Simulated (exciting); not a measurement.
# La L₃-edge absorption of LaF3, all-electron BSE

How far do the exchange and direct terms reshape the La L₃ edge of LaF3?

Method: X-ray absorption, core-level Bethe-Salpeter equation, exchange and statically screened direct term, Tamm-Dancoff, all-electron LAPW+lo LDA, in exciting sodium.

## Step 1: Set-up

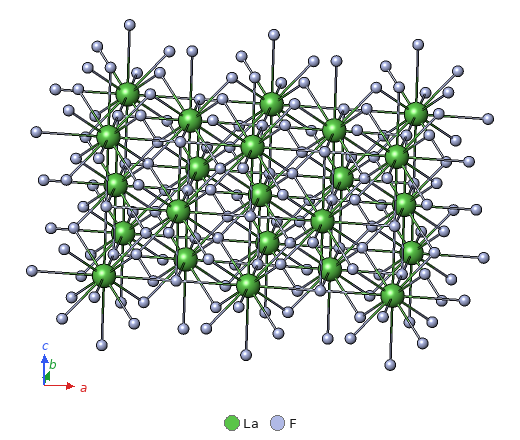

Start, viewed slightly off an axis; lanthanum green, fluorine light blue. 2×1×1 cells are drawn. This picture shows the conventional cell, with its axes. Some periodic images of atoms are drawn too.

As a file:

```cif
data_structure
_symmetry_space_group_name_H-M 'Fm-3m'
_symmetry_Int_Tables_number 225
_cell_length_a 5.8633
_cell_length_b 5.8633
_cell_length_c 5.8633
_cell_angle_alpha 90.000
_cell_angle_beta 90.000
_cell_angle_gamma 90.000
_cell_volume 201.57
loop_
_atom_site_label
_atom_site_type_symbol
_atom_site_symmetry_multiplicity
_atom_site_Wyckoff_symbol
_atom_site_fract_x
_atom_site_fract_y
_atom_site_fract_z
_atom_site_occupancy
La1 La 4 a 0.00000 0.00000 0.00000 1
F1 F 8 c 0.25000 0.25000 0.75000 1
F2 F 4 b 0.50000 0.00000 0.00000 1
```

Differences between curves are given as r.m.s. difference over r.m.s. height.

## Step 2: The self-consistent potential

The species files are the program's own, with muffin-tin radii set in the input.

input.xml reads:

```
<input>
  <title>LaF3</title>
  <structure speciespath="." autormt="false" epslat="1.0e-5">
    <crystal>
      <basevect>0.0000000000 5.5399929155 5.5399929155</basevect>
      <basevect>5.5399929155 0.0000000000 5.5399929155</basevect>
      <basevect>5.5399929155 5.5399929155 0.0000000000</basevect>
    </crystal>
    <species speciesfile="La.xml" rmt="2.464">
      <atom coord="0.0000000000 0.0000000000 0.0000000000"/>
    </species>
    <species speciesfile="F.xml" rmt="2.190">
      <atom coord="0.7500000000 0.7500000000 0.7500000000"/>
      <atom coord="0.2500000000 0.2500000000 0.2500000000"/>
      <atom coord="0.5000000000 0.5000000000 0.5000000000"/>
    </species>
  </structure>
  <groundstate do="fromscratch" xctype="LDA_PW" ngridk="4 4 4" rgkmax="7" gmaxvr="14" nempty="8" swidth="0.001" maxscl="100" epsengy="1e-5"/>
</input>
```

On the command line:

```sh
$ OMP_NUM_THREADS=1 mpirun -n 2 exciting
```

Numbers of over 12 decimals in the logs are rounded to 6 here.

The program printed:

```text
EXCITING SODIUM started
********************************************************************************
* Ground-state run starting from atomic densities                              *
********************************************************************************
+ Starting initialization                                                      +
[... lattice and species ...]
 Spin treatment                             :    spin-unpolarised
 Number of Bravais lattice symmetries       :      48
[...]
+ Self-consistent loop stopped                                                 +
 STATE.OUT is written
********************************************************************************
* Groundstate module stopped                                                   *
********************************************************************************
 Total time spent (seconds)                 :        25.81
- CAUTION! Warnings have been written in file WARNING.OUT !                    -
| EXCITING SODIUM stopped                                                      =
[key lines of the parts left out:]
Total energy                               :     -8789.68902017
Fermi energy                               :         0.20770623
```

Run time: 27 s. Hardware: 2 MPI ranks of Arm Neoverse V1, shared host.

The warnings file holds hints only, no warning.

The mesh shows a gap of 5.06 eV. Core levels (Dirac, from the valence top):

```tsv
atom	level	energy (eV)
La	2p3/2	-5386.1
La	3s1/2	-1306.5
La	3p1/2	-1159.7
La	3p3/2	-1079.3
La	3d3/2	-821.1
La	3d5/2	-803.9
La	4s1/2	-255.7
La	4p1/2	-201.7
La	4p3/2	-184.4
La	4d3/2	-95.7
La	4d5/2	-92.7
```

## Step 3: A richer basis for the empty states

Each species file gets more local orbitals, built from u and its energy derivative at 0.15 Ha and u at 0.9 Ha.

input.xml is that of step 2.

SPECIES.xml, added lines reads:

```
<lo l="L">  <!-- L = 0, 1, 2, and 3 from Cs on -->
  <wf matchingOrder="0" trialEnergy="0.1500" searchE="false"/>
  <wf matchingOrder="1" trialEnergy="0.1500" searchE="false"/>
  <wf matchingOrder="0" trialEnergy="0.9000" searchE="false"/>
</lo>
```

On the command line:

```sh
$ OMP_NUM_THREADS=1 mpirun -n 2 exciting
```

The program printed:

```text
EXCITING SODIUM started
********************************************************************************
* Ground-state run starting from atomic densities                              *
********************************************************************************
+ Starting initialization                                                      +
[... lattice and species ...]
 Spin treatment                             :    spin-unpolarised
 Number of Bravais lattice symmetries       :      48
[...]
+ Self-consistent loop stopped                                                 +
 STATE.OUT is written
********************************************************************************
* Groundstate module stopped                                                   *
********************************************************************************
 Total time spent (seconds)                 :        26.83
- CAUTION! Warnings have been written in file WARNING.OUT !                    -
| EXCITING SODIUM stopped                                                      =
[key lines of the parts left out:]
Total energy                               :     -8789.69209589
Fermi energy                               :         0.20764992
```

Elapsed: 28 s, on 2 MPI ranks.

Against the first ground state the total energy moves by -21 meV an atom and the gap by -0.05 eV.

## Step 4: Screening, kernels and BSE for La atom 1

The absorber has 8 F at 2.54 Å and 6 F at 2.93 Å (cube and octahedron, as in bcc, site symmetry m-3m).

input.xml: that of step 3 with these lines changed.

```diff
@@ -17,3 +17,19 @@
   </structure>
-  <groundstate do="fromscratch" xctype="LDA_PW" ngridk="4 4 4" rgkmax="7" gmaxvr="14" nempty="8" swidth="0.001" maxscl="100" epsengy="1e-5"/>
+  <groundstate do="skip" xctype="LDA_PW" ngridk="4 4 4" rgkmax="7" gmaxvr="14" nempty="8" swidth="0.001" maxscl="100" epsengy="1e-5"/>
+  <xs xstype="BSE" ngridk="3 3 3" ngridq="3 3 3" vkloff="0.097 0.273 0.493" rgkmax="7" nempty="36" gqmax="3" lmaxapwwf="5" lmaxemat="3" broad="0.06284" tevout="true">
+    <energywindow intv="197.678 199.295" points="439"/>
+    <screening screentype="full" nempty="54"/>
+    <BSE xas="true" xasspecies="1" xasatom="1" xasedge="L3" bsetype="singlet" nstlxas="1 32"/>
+    <qpointset>
+      <qpoint>0 0 0</qpoint>
+    </qpointset>
+    <plan>
+      <doonly task="xsgeneigvec"/>
+      <doonly task="writepmatxs"/>
+      <doonly task="scrgeneigvec"/>
+      <doonly task="scrwritepmat"/>
+      <doonly task="screen"/>
+      <doonly task="scrcoulint"/>
+    </plan>
+  </xs>
 </input>
```

input.xml for the exchange start (cutoff and plan only) reads:

```
  gqmax="2"
  <plan>
    <doonly task="exccoulint"/>
  </plan>
```

input.xml for the last start (plan only) reads:

```
  <plan>
    <doonly task="bse"/>
  </plan>
```

On the command line:

```sh
$ OMP_NUM_THREADS=1 mpirun -n 2 exciting
$ OMP_NUM_THREADS=1 mpirun -n 2 exciting
$ OMP_NUM_THREADS=2 exciting
```

The program printed:

```text
| EXCITING SODIUM started for task xsgeneigvec ( 301)                          =
One-shot GS runs for BSE calculations
One-shot GS runs for k+qmt/2 grids
Info(xsgeneigvec): Generating eigenvectors for Q-point      1
Info(xsgeneigvec): Generation of eigenvectors finished
| EXCITING SODIUM started for task writepmatxs ( 320)                          =
Info(writepmatxs): Momentum matrix elements finished
| EXCITING SODIUM started for task scrgeneigvec ( 401)                         =
One-shot GS runs for BSE calculations
One-shot GS runs for k+qmt/2 grids
[...]
Info(setup_bse_block): Setting up RR part of hamiltonian
Info(setup_bse_block): Singlet spin state
Info(bse): Diagonalizing RR Hamiltonian (TDA)
Info(bse): Invoking Lapack routine ZHEEVR
      3456 eigen solutions found in the interval:
         i1=       1 i2=    3456
Info(bse): Writing excition energies and oscillator strengths to text file.
Info(makespectrum_dist): Making spectrum using formula for coupling with time reversed AR basis.
Info(makespectrum_dist): Using formalism for vanishing momentum transfer.
Info(writederived): Writing quantities derived from the macroscopic dielectric function.
Info(bselauncher): Spectrum finished for iqmt=  1
Info(bselauncher): All done for BSE type singlet
```

The job ended after 14 min (2 MPI ranks).

Wall time by task: xsgeneigvec 5.8 s, writepmatxs 11 s, scrgeneigvec 3.9 s, scrwritepmat 3.5 s, screen 31 s, scrcoulint 1.9 min, exccoulint 10 min, bse 35 s.

The La L₃ spectrum of La atom 1 (energy from the Kohn–Sham onset, core level to the lowest empty state found on the meshes used, 5391.10 eV; the ground-state mesh sets it, and the shifted mesh has its lowest transition 0.02 eV above it; Im ε scaled to the maximum of the singlet run; cut below the end of the band set):

```tsv
E (eV)	Im ε
-12.0	0.03
-11.0	0.03
-10.0	0.04
-9.0	0.05
-8.0	0.06
-7.0	0.08
-6.0	0.10
-5.0	0.15
-4.0	0.23
-3.0	0.38
-2.0	0.65
-1.0	0.95
0.0	0.94
1.0	0.66
2.0	0.43
3.0	0.29
4.0	0.20
5.0	0.15
6.0	0.12
7.0	0.11
8.0	0.10
9.0	0.10
10.0	0.11
11.0	0.13
12.0	0.15
13.0	0.18
14.0	0.20
15.0	0.22
16.0	0.23
17.0	0.21
18.0	0.17
19.0	0.15
20.0	0.14
21.0	0.14
22.0	0.14
23.0	0.14
24.0	0.14
25.0	0.13
```

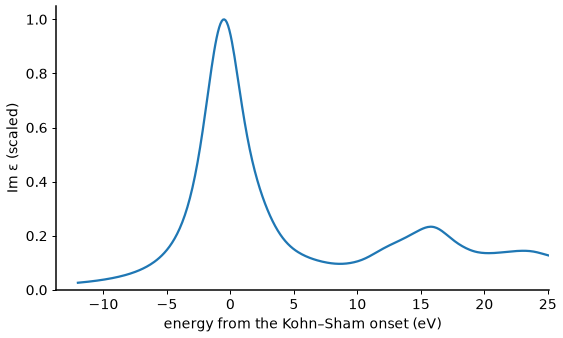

The La L₃ edge of La atom 1.

Maxima (height): -0.5 eV (1.00) and 15.8 eV (0.23).

The Hamiltonian has 3456 rows. The lowest groups of eigenvalues and the brightest ones, on the scale above (the program counts from the shifted mesh's onset, 0.02 eV higher). Core spinors bring spin-forbidden partners, so dark means forbidden by spin or by symmetry, and the shifted mesh splits states that symmetry would keep together:

```tsv
energy (eV)	states within 10 meV	relative strength
-15.087	4	dark
-15.050	4	dark
-15.033	4	dark
-15.022	8	dark
-15.010	4	dark
-14.981	4	dark
-1.198	8	1.00
-0.627	14	0.058
-0.617	22	0.079
-0.584	20	0.044
-0.142	6	0.83
-0.130	6	0.53
15.691	8	0.044
```

## Step 5: Independent particles

input.xml: that of step 4 with these lines changed.

```diff
@@ -21,3 +21,3 @@
     <screening screentype="full" nempty="54"/>
-    <BSE xas="true" xasspecies="1" xasatom="1" xasedge="L3" bsetype="singlet" nstlxas="1 32"/>
+    <BSE xas="true" xasspecies="1" xasatom="1" xasedge="L3" bsetype="IP" nstlxas="1 32"/>
     <qpointset>
@@ -26,8 +26,3 @@
     <plan>
-      <doonly task="xsgeneigvec"/>
-      <doonly task="writepmatxs"/>
-      <doonly task="scrgeneigvec"/>
-      <doonly task="scrwritepmat"/>
-      <doonly task="screen"/>
-      <doonly task="scrcoulint"/>
+      <doonly task="bse"/>
     </plan>
```

On the command line:

```sh
$ OMP_NUM_THREADS=2 exciting
```

The program printed:

```text
| EXCITING SODIUM started for task bse ( 445)                                  =
Info(bselauncher): Init time:    1.361759
Info(bselauncher): Setting up and diagonalizing BSE Hamiltonian.
Info(bselauncher): Using momentum transfer vectors from list :   1 to  1
Info(bselauncher): Distributing qmt-points over   1 processes.
Info(bselauncher): BSE type: IP
Info(bselauncher): Momentum transfer list index: iqmt=  1
Info(bselauncher): Momentum transfer: vqmtl=   0.000   0.000   0.000
Info(bse): Inspecting occupations...
Info(setranges_modxs): Number of non-reduced k-points:       27
[...]
highest unoccupied state:  48
  Opening gap with a scissor of:      0.000/H      0.000/eV
Info(select_transitions): Number of participating transitions:    3456
Info(bse): Selecting transitions...
Info(bse):bsegap (eV):  5391.115554
Info(bse): IP requested, nothing much to do
Info(bse): Writing excition energies and oscillator strengths to text file.
Info(makespectrum_dist): Making spectrum using formula for coupling with time reversed AR basis.
Info(makespectrum_dist): Using formalism for vanishing momentum transfer.
Info(writederived): Writing quantities derived from the macroscopic dielectric function.
Info(bselauncher): Spectrum finished for iqmt=  1
Info(bselauncher): All done for BSE type IP
```

It took 3 s on 2 threads.

Maxima (height): 3.4 eV (0.83) and 18.1 eV (0.26). Against the singlet run the r.m.s. difference is 85 %. Moving the earlier curve by +3.9 eV leaves 15 %. The highest maximum lies at 3.4 eV (0.83), against -0.5 eV (1.00).

## Step 6: Exchange alone

input.xml: that of step 5 with these lines changed.

```diff
@@ -21,3 +21,3 @@
     <screening screentype="full" nempty="54"/>
-    <BSE xas="true" xasspecies="1" xasatom="1" xasedge="L3" bsetype="IP" nstlxas="1 32"/>
+    <BSE xas="true" xasspecies="1" xasatom="1" xasedge="L3" bsetype="RPA" nstlxas="1 32"/>
     <qpointset>
```

On the command line:

```sh
$ OMP_NUM_THREADS=2 exciting
```

The program printed:

```text
| EXCITING SODIUM started for task bse ( 445)                                  =
Info(bselauncher): Init time:    1.359151
Info(bselauncher): Setting up and diagonalizing BSE Hamiltonian.
Info(bselauncher): Using momentum transfer vectors from list :   1 to  1
Info(bselauncher): Distributing qmt-points over   1 processes.
Info(bselauncher): BSE type: RPA
Info(bselauncher): Momentum transfer list index: iqmt=  1
Info(bselauncher): Momentum transfer: vqmtl=   0.000   0.000   0.000
Info(bse): Inspecting occupations...
Info(setranges_modxs): Number of non-reduced k-points:       27
[...]
Info(setup_bse_block): Setting up RR part of hamiltonian
Info(setup_bse_block): Using RPA approximation
Info(bse): Diagonalizing RR Hamiltonian (TDA)
Info(bse): Invoking Lapack routine ZHEEVR
      3456 eigen solutions found in the interval:
         i1=       1 i2=    3456
Info(bse): Writing excition energies and oscillator strengths to text file.
Info(makespectrum_dist): Making spectrum using formula for coupling with time reversed AR basis.
Info(makespectrum_dist): Using formalism for vanishing momentum transfer.
Info(writederived): Writing quantities derived from the macroscopic dielectric function.
Info(bselauncher): Spectrum finished for iqmt=  1
Info(bselauncher): All done for BSE type RPA
```

Wall time 36 s (2 threads).

Maxima (height): 3.4 eV (0.83) and 18.1 eV (0.26). The spectrum is that of the independent-particle run within 1 %.

## Step 7: Local-field cutoff

Changed against the first singlet run: cutoff of the screened term (bohr⁻¹) from 3 to 2.

input.xml: that of step 6 with these lines changed.

```diff
@@ -18,6 +18,6 @@
   <groundstate do="skip" xctype="LDA_PW" ngridk="4 4 4" rgkmax="7" gmaxvr="14" nempty="8" swidth="0.001" maxscl="100" epsengy="1e-5"/>
-  <xs xstype="BSE" ngridk="3 3 3" ngridq="3 3 3" vkloff="0.097 0.273 0.493" rgkmax="7" nempty="36" gqmax="3" lmaxapwwf="5" lmaxemat="3" broad="0.06284" tevout="true">
+  <xs xstype="BSE" ngridk="3 3 3" ngridq="3 3 3" vkloff="0.097 0.273 0.493" rgkmax="7" nempty="36" gqmax="2" lmaxapwwf="5" lmaxemat="3" broad="0.06284" tevout="true">
     <energywindow intv="197.678 199.295" points="439"/>
     <screening screentype="full" nempty="54"/>
-    <BSE xas="true" xasspecies="1" xasatom="1" xasedge="L3" bsetype="RPA" nstlxas="1 32"/>
+    <BSE xas="true" xasspecies="1" xasatom="1" xasedge="L3" bsetype="singlet" nstlxas="1 32"/>
     <qpointset>
@@ -26,3 +26,6 @@
     <plan>
-      <doonly task="bse"/>
+      <doonly task="xsgeneigvec"/>
+      <doonly task="screen"/>
+      <doonly task="scrcoulint"/>
+      <doonly task="exccoulint"/>
     </plan>
```

input.xml for the last start (plan only) reads:

```
  <plan>
    <doonly task="bse"/>
  </plan>
```

On the command line:

```sh
$ OMP_NUM_THREADS=1 mpirun -n 2 exciting
$ OMP_NUM_THREADS=2 exciting
```

The program printed:

```text
| EXCITING SODIUM started for task xsgeneigvec ( 301)                          =
One-shot GS runs for BSE calculations
One-shot GS runs for k+qmt/2 grids
Info(xsgeneigvec): Generating eigenvectors for Q-point      1
Info(xsgeneigvec): Generation of eigenvectors finished
| EXCITING SODIUM started for task screen ( 430)                               =
Info(screenlauncher): Calculating screening for unshifted q-grid.
Info(screenlauncher): Number of q points:       4
Info(screenlauncher): lowest (partially)  unoccupied state:     17
[...]
Info(setup_bse_block): Setting up RR part of hamiltonian
Info(setup_bse_block): Singlet spin state
Info(bse): Diagonalizing RR Hamiltonian (TDA)
Info(bse): Invoking Lapack routine ZHEEVR
      3456 eigen solutions found in the interval:
         i1=       1 i2=    3456
Info(bse): Writing excition energies and oscillator strengths to text file.
Info(makespectrum_dist): Making spectrum using formula for coupling with time reversed AR basis.
Info(makespectrum_dist): Using formalism for vanishing momentum transfer.
Info(writederived): Writing quantities derived from the macroscopic dielectric function.
Info(bselauncher): Spectrum finished for iqmt=  1
Info(bselauncher): All done for BSE type singlet
```

Run time: 13 min. Hardware: 2 MPI ranks.

These settings are cheaper. Against the singlet run the r.m.s. difference is 23 %. Moving the earlier curve by -0.7 eV leaves 5 %. The highest maximum lies at -1.2 eV (1.05), against -0.5 eV (1.00). The first bright state moves from -1.20 to -1.77 eV. The kernels miss the short-range part of the Coulomb interaction, its components above their cutoff.

```tsv
E (eV)	first run	this run
-12.0	0.03	0.03
-11.0	0.03	0.04
-10.0	0.04	0.04
-9.0	0.05	0.06
-8.0	0.06	0.07
-7.0	0.08	0.10
-6.0	0.10	0.13
-5.0	0.15	0.20
-4.0	0.23	0.32
-3.0	0.38	0.56
-2.0	0.65	0.91
-1.0	0.95	1.05
0.0	0.94	0.79
1.0	0.66	0.49
2.0	0.43	0.32
3.0	0.29	0.23
4.0	0.20	0.16
5.0	0.15	0.13
6.0	0.12	0.11
7.0	0.11	0.10
8.0	0.10	0.09
9.0	0.10	0.09
10.0	0.11	0.10
11.0	0.13	0.12
12.0	0.15	0.14
13.0	0.18	0.17
14.0	0.20	0.19
15.0	0.22	0.21
16.0	0.23	0.21
17.0	0.21	0.18
18.0	0.17	0.15
19.0	0.15	0.13
20.0	0.14	0.13
21.0	0.14	0.13
22.0	0.14	0.13
23.0	0.14	0.13
24.0	0.14	0.13
25.0	0.13	0.12
```

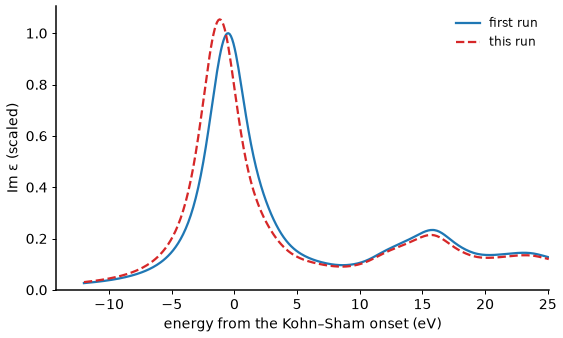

This run beside the first singlet run.

## Step 8: The levels of theory side by side

```tsv
level	curve passes 0.15 (eV)	highest maximum (eV)	its height
IP	-0.9	3.4	0.83
RPA	-0.9	3.4	0.83
singlet	-4.9	-0.5	1.00
```

```tsv
E (eV)	IP	RPA	singlet
-12.0	0.01	0.01	0.03
-11.0	0.02	0.02	0.03
-10.0	0.02	0.02	0.04
-9.0	0.02	0.02	0.05
-8.0	0.03	0.03	0.06
-7.0	0.03	0.03	0.08
-6.0	0.04	0.04	0.10
-5.0	0.04	0.04	0.15
-4.0	0.06	0.06	0.23
-3.0	0.07	0.07	0.38
-2.0	0.10	0.10	0.65
-1.0	0.15	0.15	0.95
0.0	0.23	0.23	0.94
1.0	0.37	0.37	0.66
2.0	0.61	0.61	0.43
3.0	0.81	0.81	0.29
4.0	0.79	0.79	0.20
5.0	0.59	0.59	0.15
6.0	0.37	0.37	0.12
7.0	0.24	0.24	0.11
8.0	0.18	0.18	0.10
9.0	0.15	0.15	0.10
10.0	0.13	0.13	0.11
11.0	0.13	0.13	0.13
12.0	0.13	0.13	0.15
13.0	0.15	0.15	0.18
14.0	0.16	0.16	0.20
15.0	0.18	0.18	0.22
16.0	0.21	0.21	0.23
17.0	0.24	0.24	0.21
18.0	0.26	0.26	0.17
19.0	0.25	0.25	0.15
20.0	0.21	0.21	0.14
21.0	0.19	0.19	0.14
22.0	0.18	0.18	0.14
23.0	0.18	0.18	0.14
24.0	0.19	0.19	0.14
25.0	0.20	0.20	0.13
```

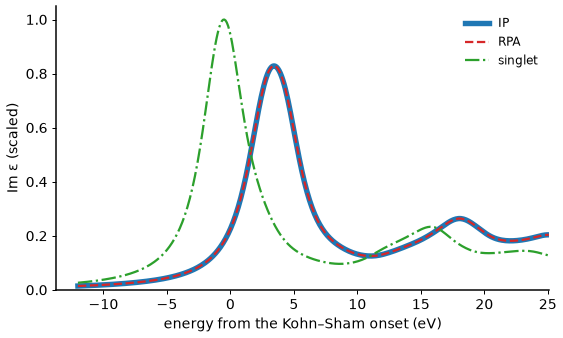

The spectrum at each level.

## Step 9: What came out

```json
{
 "absorber and edge": "La L₃, atom 1",
 "surroundings": "8 F at 2.54 Å and 6 F at 2.93 Å (cube and octahedron, as in bcc, site symmetry m-3m)",
 "first bright state": "-1.20 eV from the Kohn–Sham onset, on this mesh",
 "highest maximum": "-0.5 eV",
 "cost of the BSE run": "14 min on 2 MPI ranks of Arm Neoverse V1, shared host; the last task ran on as many threads"
}
```

Is a core exciton bound? Yes on this mesh: the first bright state (over 5 % of the brightest) lies at -1.20 eV from the Kohn–Sham onset; weaker or dark states reach down to -15.09 eV. Exchange alone changes the independent-particle spectrum by 0.0 % r.m.s. Binding energies aren't converged on 27 k points, and fine structure above the first lines is partly noise of the mesh. Exchange and the short-range direct term aren't converged in the kernel cutoff. The zero comes from the unshifted 4×4×4 ground-state mesh; it is exact only where the band minimum lies on that mesh. The conduction states carry no spin here, so the exchange coupling to the spinor core hole is only partly held. This core level is treated alone, with no coupling to its spin–orbit partner. The Kohn–Sham onset, 5391 eV, is no photon energy (tabulated edge of the element: 5483 eV): the scale needs a rigid shift. Bands and screening come from semilocal DFT, whose small gap overscreens. Vibrations and energy-dependent lifetimes are left out. The structure is a Materials Project entry, computed there, and may be a hypothetical form.

[Banner, clock and machine lines of the logs are left out without a mark of their own.]

[Logs are printed without paths, hosts, clocks, repeated set-up lines and the standing remarks that a program may print on its own settings, such as how far it seeks lower states.]

[Hosts, paths, dates, database ids (printed as entryN), source tags and the programs' standing remarks are cut or masked in the printed files.]
